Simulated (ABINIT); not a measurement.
# Band structure of AgBr

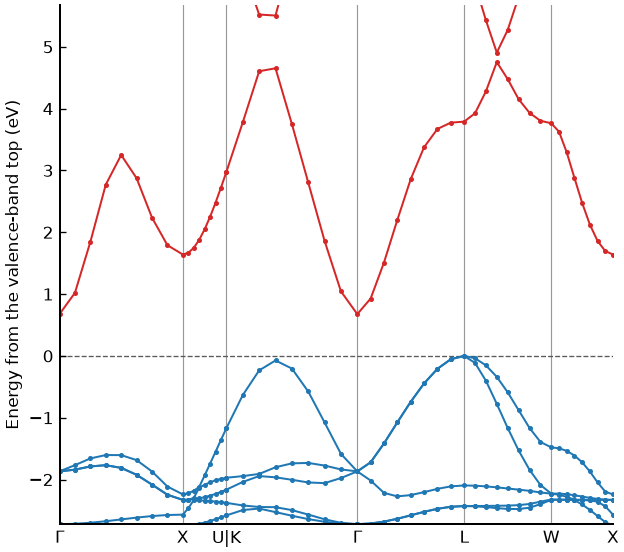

Bromargyrite (AgBr), cubic, space group Fm3̄m (No. 225); a = 5.774 Å. The bands below were taken from a PBE calculation by ABINIT (a plane-wave cutoff of 1007 eV). Dots are the computed points. Zero is the top of the valence band.

On the lines shown, the highest filled state is at L, the lowest empty one at Γ. That makes an indirect gap of 0.68 eV. Vertical transitions start at 2.54 eV, at Γ. PBE as a rule gives too small a gap, so the measured one is probably larger. The run leaves out spin–orbit coupling, which splits some of these bands by up to a few tenths of an eV.

| point | highest filled (eV) | lowest empty (eV) | difference (eV) |
| --- | --- | --- | --- |
| Γ | −1.87 | 0.68 | 2.54 |
| X | −2.24 | 1.64 | 3.88 |
| U | −1.17 | 2.98 | 4.15 |
| K | −1.17 | 2.98 | 4.15 |
| L | 0.00 | 3.79 | 3.79 |
| W | −1.48 | 3.76 | 5.24 |

Measured cost of this study's runs, whether or not they are used above (ABINIT, PBE, AgBr, 2 atoms, cutoff 37 Ha), all on 4 MPI ranks of Arm Neoverse V2, shared host:

| run | k-mesh | wall time |
| --- | --- | --- |
| SCF | 6×6×6 | 9.8 s |
| bands | – | 14 s |

Each time is that of one step. Some steps read the files of earlier runs, which need not all be listed here.
